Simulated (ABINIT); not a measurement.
A series of runs on Mg2Si (Fm-3m).

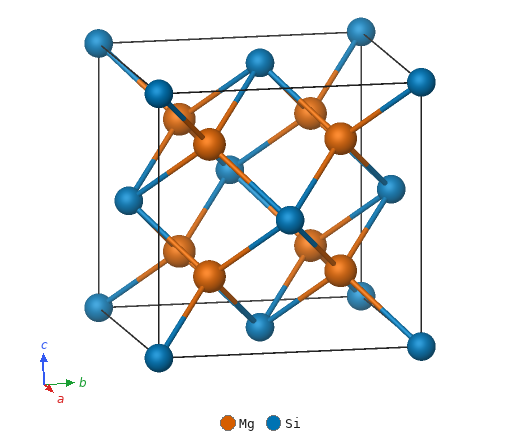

The structure (magnesium orange, silicon blue). Some periodic images of atoms are drawn too.

```xyz
3
Lattice="0.0000 3.1750 3.1750 3.1750 0.0000 3.1750 3.1750 3.1750 0.0000" Properties=species:S:1:pos:R:3 pbc="T T T"
Mg    1.5875    1.5875    1.5875
Mg    4.7625    4.7625    4.7625
Si    0.0000    0.0000    0.0000
```

The cell and positions come from the Crystallography Open Database and are kept as given unless a step says otherwise.

One G0W0 run on LDA (4×4×4 mesh, 232 bands, screening to 179.6 eV, Godby-Needs plasmon pole) corrected all points of the mesh. The rows give the highest filled level at some of them and its correction, each set counted from its own valence top. Program: ABINIT 10.8.3.

```csv
k point,LDA level (eV),correction (eV)
"(-0.250, 0.500, 0.250)",-2.674,0.117
"(0.500, 0.500, 0.000)",-1.956,0.058
"(0.500, 0.250, 0.000)",-1.474,0.065
"(0.250, 0.250, 0.000)",-1.265,0.070
"(0.500, 0.000, 0.000)",-0.7093,0.039
"(0.250, 0.000, 0.000)",-0.4374,0.041
Γ,0,0.000
```

**Question.** Fit the values against the LDA level by a straight line and predict the withheld point, (-0.250, 0.250, 0.000) (LDA level = -0.814). How good is the prediction?

Least squares: the means are x = -1.217 and y = 0.056 eV; Σ(x − x̄)(y − ȳ) = -0.1821 and Σ(x − x̄)² = 5.085, so the slope is -0.03582.

correction: 0.012 −0.0358 x eV, with an r.m.s. residual of 0.013 eV. It predicts 0.042 eV; the run gave 0.060 eV, a miss of +0.018 eV, 15 % of the range of the series. The form holds roughly.

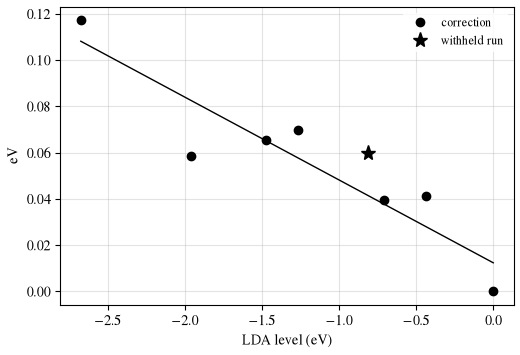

The fit and the withheld run.

A rigid shift has slope zero. Here the highest filled band is squeezed by 3.6 %, and over these points the correction spans 0.12 eV.

Limits: not at the basis limit; mesh may overstate the screening; coarse k mesh.

Measured cost of this study's runs, whether or not they are used above (ABINIT, LDA, Mg2Si, 3 atoms, cutoff 38 Ha), all on 4 MPI ranks of Arm Neoverse V1, shared host:

| run | k-mesh | bands | screening cutoff | frequencies | wall time |
| --- | --- | --- | --- | --- | --- |
| SCF | 6×6×6 | – | – | – | 11 s |
| states at fixed density | 4×4×4 | 240 | – | – | 2.4 min |
| screening | 4×4×4 | 232 | 6.6 Ha | plasmon pole | 2.1 min |
| G0W0 self-energy | 4×4×4 | 232 | 6.6 Ha | plasmon pole | 6.9 min |

Each time is that of one step. Some steps read the files of earlier runs, which need not all be listed here.

[Paths, hosts, dates, memory and timing lines, banners, echoed tables and standing remarks are left out of the program output.]

[Logs are printed without paths, hosts, clocks, repeated set-up lines and the standing remarks that a program may print on its own settings, such as how far it seeks lower states.]

[Runs of the session that timed out or met a known fault of the program may be left out.]

[Hosts, paths, dates, database ids (printed as entryN), source tags and the programs' standing remarks are cut or masked in the printed files.]

[G0W0 gaps are taken among the corrected bands and points alone; a level outside them can change the order at an edge.]

[Where the unnamed code stands beside ABINIT at settings called matched, ABINIT's density can come from a denser mesh and the files from another edition; pairs whose starting gaps differed by over 0.03 eV were left out, so agreement reads better than it is.]
